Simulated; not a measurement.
## Run report: LaAs2, geometry relaxation (part 1 of 2)

System: LaAs2 (P2₁/c, 12 atoms in the cell).
Method: DFT PBE, scalar-relativistic, plane waves, PAW, no spin polarisation.

The structure derives from a Materials Project entry. Figures and captions count atoms from 1; the log counts them from 0 in places.

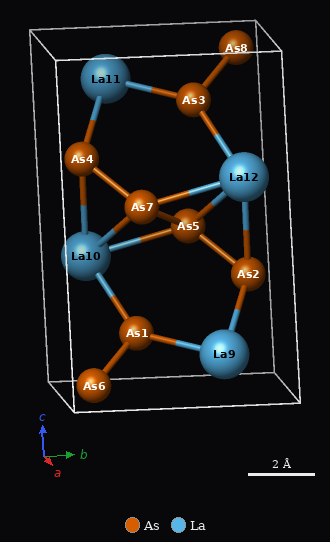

*The structure as given in the input (ball-and-stick view of the cell of the calculation, seen slightly off an axis; atoms are numbered from 1 in the order of the input). An atom can appear more than once, as a periodic image.*

Input file
```yaml
crystal:
  lattice:
    - [4.2600958042, 0.0, 0.0]
    - [0.0, 6.98209088, 0.0]
    - [-3.0739147696, 0.0, 10.2775655836]
  atoms:
    - { symbol: As, position: [0.46651788, 0.35042181, 0.16958383] }
    - { symbol: As, position: [0.53348212, 0.85042181, 0.33041617] }
    - { symbol: As, position: [0.53348212, 0.64957819, 0.83041617] }
    - { symbol: As, position: [0.46651788, 0.14957819, 0.66958383] }
    - { symbol: As, position: [0.28460953, 0.62313807, 0.45118217] }
    - { symbol: As, position: [0.71539047, 0.12313807, 0.04881783] }
    - { symbol: As, position: [0.71539047, 0.37686193, 0.54881783] }
    - { symbol: As, position: [0.28460953, 0.87686193, 0.95118217] }
    - { symbol: La, position: [0.9115619, 0.68598548, 0.13955994] }
    - { symbol: La, position: [0.0884381, 0.18598548, 0.36044006] }
    - { symbol: La, position: [0.0884381, 0.31401452, 0.86044006] }
    - { symbol: La, position: [0.9115619, 0.81401452, 0.63955994] }
basis:
  ecutwfc: 420
  ecutrho_ratio: 4
kpoints:
  mp_grid: { grid: [6, 4, 2] }
hamiltonian:
  xc: pbe
scf:
  occupations: { method: gaussian, width: 0.05 }
output:
  forces: true
  stress: true
  eigenvalues: true
relax:
  f_tol: 0.03
  max_steps: 60
  cell: { stress_tol: 0.3 }
```

Run as:
```bash
dft run input.yaml --threads 4 --pin off --max-ram 8192MiB --backend cpu --events-out ev --progress --plain --runs-dir out
```

Output
```
Engine: dft, aarch64-unknown-linux-gnu
Pseudopotentials: kind: paw
Pseudopotential: As, paw, valence charge 15, recommended cutoff 420 eV (normal), As.paw
Pseudopotential: La, paw, valence charge 11, recommended cutoff 420 eV (normal), La.paw
Functional definition: PBE
  parameter kappa = 0.804
  parameter beta = 0.06672455060314922
  exchange = pbe_x(kappa = kappa, mu = beta*pi^2/3)
  correlation = pbe_c(beta = beta)
Crystal: 12 atoms, lattice volume = 305.700 Å³
Basis set: ecut = 420 eV, 5985 PW (Γ), exchange–correlation on 60×96×144 points (8 copies of the dense FFT grid, shifted against one another)
Bands: 99, of which v1, the nominal top of the filled ones, is band 82 counted from 1 (81 counted from 0)
Symmetry: 4 space group operations
Space group: P21/c (ITA 14), of the structure as read, at distance tolerance 6.7e-5 Å
k-points: 24 of 48
Non-local potential: As, projectors of the file, l = 0: 2, l = 1: 2, l = 2: 3, l = 3: 1
Non-local potential: La, projectors of the file, l = 0: 3, l = 1: 2, l = 2: 2, l = 3: 3
PAW form: soft (Blöchl's): semilocal exchange-correlation on the pseudo side does not see the compensation charge
PAW one-centre angular grid: As, 590 points (default); XC on 64 Gauss nodes
PAW one-centre angular grid: La, 590 points (default); XC on 64 Gauss nodes
Initial density: superposition of atomic densities (neutral atoms: chi_scale 0, normalization atom), corrected by the library's trained network
Initial wavefunctions: pseudopotential atomic-orbital guess
Functional: x = pbe(κ = 0.804, μ = 0.2195149727645171), c = pbe(β = 0.06672455060314922)
SCF iter   1: F=—  HF=-63862.149145 eV  |F-HF|=—  |Δ(HF+E_count)|=         —  Δρ=3.78e-3  dr2=2.24e-2  ethr=1.77e-3  ⟨swp⟩=6.4  Hψ=9212  notcnv=0  defer=1
preconditioner: auto → Resta (q_TF=auto, 2.459 Å⁻¹)  ε∞=4.3  [insulator: Δε(μ)=0.139 eV  Ē_g=10.194 eV  σ=0.050 eV  W_gap=0.95  n_scr=80 (ndim 8)  ℏωp=18.5 eV  f_vac=0.000  D(μ)=0.19/eV (n_scr^D=0)  ε∞_Penn≈4.3]
SCF iter   2: F=—  HF=-63862.149902 eV  |F-HF|=—  |Δ(HF+E_count)|=   7.57e-4  Δρ=2.16e-3  dr2=6.04e-3  ethr=1.36e-5  ⟨swp⟩=2.3  Hψ=3875  notcnv=0  defer=280
SCF iter   3: F=—  HF=-63862.155419 eV  |F-HF|=—  |Δ(HF+E_count)|=   5.52e-3  Δρ=3.92e-4  dr2=3.48e-4  ethr=3.68e-6  ⟨swp⟩=2.0  Hψ=4064  notcnv=0  defer=280
SCF iter   4: F=—  HF=-63862.155437 eV  |F-HF|=—  |Δ(HF+E_count)|=   1.81e-5  Δρ=1.21e-4  dr2=3.53e-5  ethr=2.12e-7  ⟨swp⟩=2.0  Hψ=4066  notcnv=0  defer=280
SCF iter   5: F=—  HF=-63862.155619 eV  |F-HF|=—  |Δ(HF+E_count)|=   1.81e-4  Δρ=4.07e-5  dr2=3.79e-6  ethr=2.15e-8  ⟨swp⟩=2.0  Hψ=4064  notcnv=0  defer=280
SCF iter   6: F=—  HF=-63862.155622 eV  |F-HF|=—  |Δ(HF+E_count)|=   3.17e-6  Δρ=8.85e-6  dr2=2.53e-7  ethr=2.31e-9  ⟨swp⟩=2.0  Hψ=3008  notcnv=0  defer=280
SCF iter   7: F=-63862.155622 eV  HF=-63862.155622 eV  |F-HF|=7.49e-8  |Δ(HF+E_count)|=   1.51e-7  Δρ=2.76e-6  dr2=4.41e-8  ethr=6.10e-11  ⟨swp⟩=13.7  Hψ=11914  notcnv=0
SCF 1 converged in 7 iterations: F = -63862.155622 eV  dr2 = 4.41e-8
  greatest PAW one-centre occupation: 0.999 electrons in one spin orbital (limit 2), on the As atom at site 7 (counted from 0), in its partial waves of l = 2
relax step   1: F+E_penalty+E_count = -63862.15562209 eV  Δ(F+E_penalty+E_count) = +0.000e0 eV  max|allowed force component| = 2.348e-1 eV/Å  Δτ_max = 0.0000 Å  P = +0.378 GPa  Ω = 305.700 Å³  (7 SCF iters, dr2 threshold 1.00e-7 eV, accepted)
Crystal: 12 atoms, lattice volume = 304.328 Å³
Basis set: ecut = 420 eV, 5941 PW (Γ), exchange–correlation on 60×96×144 points (8 copies of the dense FFT grid, shifted against one another)
Initial density: handed on by an earlier stage of this run
Initial wavefunctions: those handed on with the density
iter 1 solved again at ethr=5.52e-5 eV; its pass at ethr=3.10e-3 eV (dr2=9.05e-2 eV) is discarded
SCF iter   1: F=—  HF=-63862.194161 eV  |F-HF|=—  |Δ(HF+E_count)|=         —  Δρ=4.16e-3  dr2=9.18e-2  ethr=5.52e-5  ⟨swp⟩=2.0  Hψ=11602  notcnv=0  defer=1
preconditioner: auto → Resta (q_TF=auto, 2.461 Å⁻¹)  ε∞=4.3  [insulator: Δε(μ)=0.129 eV  Ē_g=10.147 eV  σ=0.050 eV  W_gap=0.93  n_scr=80 (ndim 8)  ℏωp=18.6 eV  f_vac=0.000  D(μ)=0.25/eV (n_scr^D=0)  ε∞_Penn≈4.3]
SCF iter   2: F=—  HF=-63862.172898 eV  |F-HF|=—  |Δ(HF+E_count)|=   2.13e-2  Δρ=1.98e-3  dr2=1.45e-2  ethr=5.52e-5  ⟨swp⟩=2.6  Hψ=3206  notcnv=0
SCF iter   3: F=—  HF=-63862.169535 eV  |F-HF|=—  |Δ(HF+E_count)|=   3.36e-3  Δρ=4.05e-4  dr2=3.93e-4  ethr=8.85e-6  ⟨swp⟩=3.8  Hψ=4462  notcnv=0  defer=1
SCF iter   4: F=—  HF=-63862.169626 eV  |F-HF|=—  |Δ(HF+E_count)|=   9.12e-5  Δρ=1.36e-4  dr2=6.09e-5  ethr=2.40e-7  ⟨swp⟩=2.0  Hψ=4362  notcnv=0
SCF iter   5: F=—  HF=-63862.169615 eV  |F-HF|=—  |Δ(HF+E_count)|=   1.12e-5  Δρ=3.43e-5  dr2=3.67e-6  ethr=3.71e-8  ⟨swp⟩=2.0  Hψ=4344  notcnv=0
SCF iter   6: F=-63862.169616 eV  HF=-63862.169616 eV  |F-HF|=9.85e-8  |Δ(HF+E_count)|=   6.50e-7  Δρ=1.06e-5  dr2=3.53e-7  ethr=7.32e-10  ⟨swp⟩=11.4  Hψ=12517  notcnv=0
SCF 2 converged in 6 iterations: F = -63862.169616 eV  dr2 = 3.53e-7
  greatest PAW one-centre occupation: 0.999 electrons in one spin orbital (limit 2), on the As atom at site 6 (counted from 0), in its partial waves of l = 2
relax step   2: F+E_penalty+E_count = -63862.16961600 eV  Δ(F+E_penalty+E_count) = -1.399e-2 eV  max|allowed force component| = 9.895e-2 eV/Å  Δτ_max = 0.0552 Å  P = +0.101 GPa  Ω = 304.328 Å³  energy of the carried Pulay correction = +1.203e-4 eV  (6 SCF iters, dr2 threshold 1.20e-6 eV, accepted)
Crystal: 12 atoms, lattice volume = 305.364 Å³
Basis set: ecut = 420 eV, 5967 PW (Γ), exchange–correlation on 60×96×144 points (8 copies of the dense FFT grid, shifted against one another)
iter 1 solved again at ethr=1.86e-5 eV; its pass at ethr=3.10e-3 eV (dr2=3.05e-2 eV) is discarded
SCF iter   1: F=—  HF=-63862.187147 eV  |F-HF|=—  |Δ(HF+E_count)|=         —  Δρ=2.19e-3  dr2=3.06e-2  ethr=1.86e-5  ⟨swp⟩=2.1  Hψ=11392  notcnv=0
preconditioner: auto → Resta (q_TF=auto, 2.460 Å⁻¹)  ε∞=4.3  [insulator: Δε(μ)=0.161 eV  Ē_g=10.163 eV  σ=0.050 eV  W_gap=0.98  n_scr=80 (ndim 8)  ℏωp=18.5 eV  f_vac=0.000  D(μ)=0.10/eV (n_scr^D=0)  ε∞_Penn≈4.3]
SCF iter   2: F=—  HF=-63862.180036 eV  |F-HF|=—  |Δ(HF+E_count)|=   7.11e-3  Δρ=1.04e-3  dr2=5.07e-3  ethr=1.86e-5  ⟨swp⟩=2.0  Hψ=2814  notcnv=0
SCF iter   3: F=—  HF=-63862.178815 eV  |F-HF|=—  |Δ(HF+E_count)|=   1.22e-3  Δρ=1.97e-4  dr2=8.67e-5  ethr=3.09e-6  ⟨swp⟩=2.1  Hψ=3217  notcnv=0
SCF iter   4: F=—  HF=-63862.178952 eV  |F-HF|=—  |Δ(HF+E_count)|=   1.36e-4  Δρ=4.15e-5  dr2=8.46e-6  ethr=5.28e-8  ⟨swp⟩=2.0  Hψ=4346  notcnv=0
SCF iter   5: F=—  HF=-63862.178947 eV  |F-HF|=—  |Δ(HF+E_count)|=   4.33e-6  Δρ=1.58e-5  dr2=8.42e-7  ethr=5.16e-9  ⟨swp⟩=2.0  Hψ=4346  notcnv=0
SCF iter   6: F=-63862.178947 eV  HF=-63862.178947 eV  |F-HF|=1.16e-8  |Δ(HF+E_count)|=   3.26e-8  Δρ=4.68e-6  dr2=7.70e-8  ethr=3.73e-10  ⟨swp⟩=11.2  Hψ=12604  notcnv=0
SCF 3 converged in 6 iterations: F = -63862.178947 eV  dr2 = 7.70e-8
relax step   3: F+E_penalty+E_count = -63862.17894727 eV  Δ(F+E_penalty+E_count) = -9.331e-3 eV  max|allowed force component| = 1.220e-2 eV/Å  Δτ_max = 0.0328 Å  P = -0.020 GPa  Ω = 305.364 Å³  energy of the carried Pulay correction = +2.939e-5 eV  (6 SCF iters, dr2 threshold 6.12e-7 eV, accepted)
Initial wavefunctions: pseudopotential atomic-orbital guess (no wavefunctions were taken with the density)
iter 1 solved again at ethr=4.44e-8 eV; its pass at ethr=3.10e-3 eV (dr2=7.29e-5 eV) is discarded
SCF iter   1: F=—  HF=-63862.178802 eV  |F-HF|=—  |Δ(HF+E_count)|=         —  Δρ=6.38e-6  dr2=7.95e-8  ethr=4.44e-8  ⟨swp⟩=3.8  Hψ=16116  notcnv=0
preconditioner: auto → Resta (q_TF=auto, 2.460 Å⁻¹)  ε∞=4.3  [insulator: Δε(μ)=0.153 eV  Ē_g=10.158 eV  σ=0.050 eV  W_gap=0.97  n_scr=80 (ndim 8)  ℏωp=18.5 eV  f_vac=0.000  D(μ)=0.13/eV (n_scr^D=0)  ε∞_Penn≈4.3]
SCF iter   2: F=—  HF=-63862.178911 eV  |F-HF|=—  |Δ(HF+E_count)|=   1.09e-4  Δρ=3.66e-6  dr2=3.04e-8  ethr=4.85e-11  ⟨swp⟩=2.7  Hψ=4822  notcnv=0
SCF iter   3: F=—  HF=-63862.178911 eV  |F-HF|=—  |Δ(HF+E_count)|=   1.24e-7  Δρ=1.10e-6  dr2=4.88e-9  ethr=1.86e-11  ⟨swp⟩=2.9  Hψ=4342  notcnv=0
SCF iter   4: F=-63862.178911 eV  HF=-63862.178911 eV  |F-HF|=1.46e-9  |Δ(HF+E_count)|=  1.82e-10  Δρ=3.99e-7  dr2=2.96e-10  ethr=2.63e-12  ⟨swp⟩=10.2  Hψ=10554  notcnv=0
SCF 4 converged in 4 iterations: F = -63862.178911 eV  dr2 = 2.96e-10
relax step   4: F+E_penalty+E_count = -63862.17891115 eV  Δ(F+E_penalty+E_count) = +3.612e-5 eV  max|allowed force component| = 1.220e-2 eV/Å  Δτ_max = 0.0000 Å  P = -0.020 GPa  Ω = 305.364 Å³  stress off target by 7.44e-2 GPa  SCF on the basis re-selected at this cell (its energy is not comparable with the rows above)  (4 SCF iters)
```

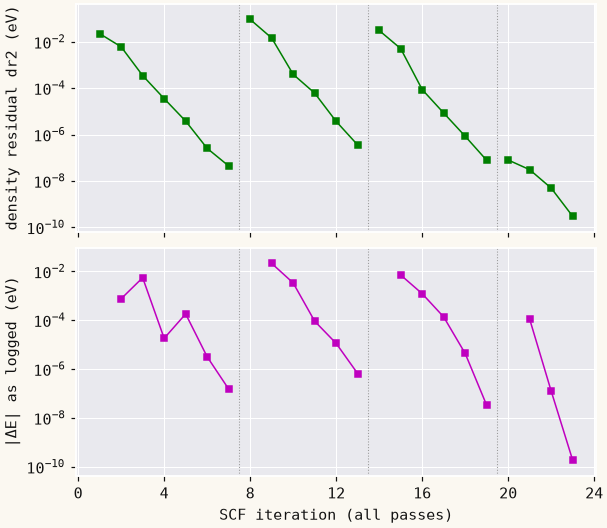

*Convergence of the self-consistent field: density residual dr2 and size of the energy change against the SCF iteration. The dotted lines part the SCF passes of the relaxation: geometry steps, rejected trials and re-solves on a re-selected basis.*

The passes take 7, 6, 6 and 4 iterations.

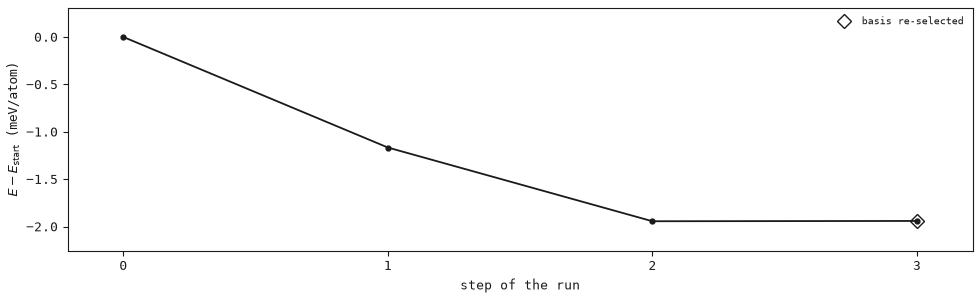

*Progress of the relaxation, step by step (the first geometry is step 0 here and step 1 in the log).*

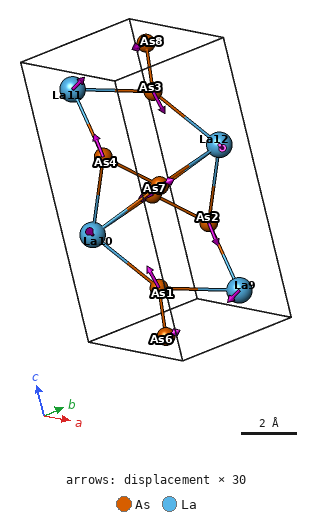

*The starting structure with the displacements (without the part carried along by the change of the cell) as pink arrows, magnified 30 times (ball-and-stick view of the cell of the calculation, seen at an oblique angle).*

The largest moves relative to the cell, 0.032 Å, are those of As1, As2, As3 and As4. By element the largest moves are As 0.032 Å, La 0.024 Å. Cell: a 4.260 → 4.253 Å (−0.2 %), b 6.982 → 6.971 Å (−0.2 %), c 10.727 → 10.769 Å (+0.4 %), β 106.7° → 107.0°. Volume −0.1 %. Among the contacts that change: As1–As6 2.471 → 2.504 Å, As5–As7 2.514 → 2.544 Å, As1–La9 3.278 → 3.256 Å, As1–La11 3.255 → 3.266 Å. The space group stays P2_1/c (No. 14). Over 2 geometry steps the energy falls by 1.9 meV per atom. Largest force component: 0.23 eV/Å at the start, 0.012 eV/Å at the end. Pressure: 0.38 GPa at the start and −0.02 GPa at the end. A last SCF at the same geometry on a re-selected plane-wave basis shifts the energy by +0.0 meV per atom. (Atoms are counted from 1 in the order of the input.)

```
basis re-selected at this cell: Δ(F+E_penalty+E_count) = +3.612e-5 eV, ΔP = -0.000 GPa vs the last step (what re-selecting the basis moved, of the pressure what is left beyond the Pulay correction that the steps carried, after the strain that the cell walked since its last selection, with what the two solves' SCF thresholds leave and, on support functions, any second-order correction that the steps lacked; it is no measure of the basis error at this ecutwfc). This SCF's stress stands 7.44e-2 GPa from its target on what of the cell is left free (relax.cell.stress_tol is 3.00e-1 GPa) and its largest allowed force component is 1.22e-2 eV/Å (relax.f_tol is 3.00e-2 eV/Å): within both
SCF converged after 4 iterations
Free energy (F): -63862.178911 eV
Harris-Foulkes:  -63862.178911 eV  (|F-HF|=1.46e-9)
Internal energy: -63862.178751 eV  (E = F + TS)
E sigma→0 (E₀):  -63862.178831 eV
Entropy (-TS):   -0.000160 eV (-0.013 meV/atom)
Fermi energy:    11.049271 eV
--- Per-component energies (eV) ---
  E_band       = -1904.703212
  E_kinetic    = 1592.349865
  E_local      = -15860.318752  (includes V_loc(G=0)·N_el)
  E_nonlocal   = -4981.139509
  E_hartree    = 8485.969668
  E_xc         = -1193.714912
  E_vxc        = -1227.871684  (∫ρ·V_xc dr)
  E_paw        = -36348.479824  (= ΣΔE_a)
  E_vpaw       = 1600.337252  (= ΣTr[D̂ρ^β])
  E_aug_tail   = 0.000060  (compensation charges beyond the density's cutoff)
  E_ewald      = -15556.845349
  E_smearing   = -0.000160  (= −TS)
  E_closure    = 0.000000  (closes the sum)
  Σ components = -63862.178911   (vs F -63862.178911, Δ=0.00e0)
--- Forces (eV/Å), atoms counted from 1 ---
  atom   1  As     0.00729589     0.00434804    -0.00287704
  atom   2  As    -0.00729589     0.00434804     0.00287704
  atom   3  As    -0.00729589    -0.00434804     0.00287704
  atom   4  As     0.00729589    -0.00434804    -0.00287704
  atom   5  As     0.01219738    -0.01073395    -0.00396940
  atom   6  As    -0.01219738    -0.01073395     0.00396940
  atom   7  As    -0.01219738     0.01073395     0.00396940
  atom   8  As     0.01219738     0.01073395    -0.00396940
  atom   9  La     0.00705786    -0.00460647    -0.00942696
  atom  10  La    -0.00705786    -0.00460647     0.00942696
  atom  11  La    -0.00705786     0.00460647     0.00942696
  atom  12  La     0.00705786     0.00460647    -0.00942696
  max |Σ_I F_I| component: 5.20e-18 eV/Å
```

Time and hardware: a run of the PBE cell relaxation behind this (12 atoms in its input) took 60 s of wall time on 4 threads of Intel Xeon Platinum 8259CL (Skylake/Cascade Lake), with a peak memory of 1.4 GiB. The host was shared, and the program was a development build.
